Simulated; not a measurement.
# Phonons of NbAs

NbAs, tetragonal, space group I4₁md (No. 109), with a = 3.473 Å and c = 11.751 Å. The phonons were computed with PBE from force constants that density-functional perturbation theory gave on 4 × 4 × 4 wavevectors (a plane-wave cutoff of 420 eV and 12 × 12 × 12 k-points), at the computed lattice constants. Dots mark the points of the path between which the lines are smooth curves.

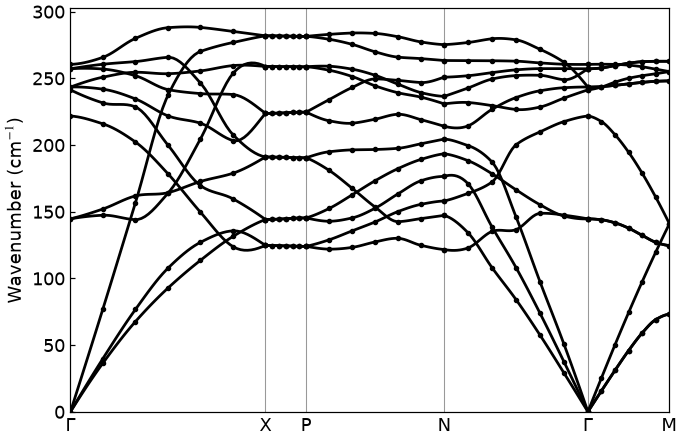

The primitive cell holds four atoms, which makes 12 branches: three acoustic ones and nine optical ones. Along Γ–M, for example, the two lowest branches coincide: they are the transverse acoustic pair, which reaches 73.1 cm⁻¹ at M. The zero-point energy comes to 37 meV per atom.

The run (DFPT phonons and electron-phonon coupling, PBE, NbAs, 4 atoms, k-mesh 12×12×12, cutoff 420 eV, q-mesh 4×4×4, dense mesh 16×16×16) took 2.1 min on 1 × NVIDIA GB200 (shared by up to 2 runs) with 16 threads of Arm Neoverse V2, shared host.
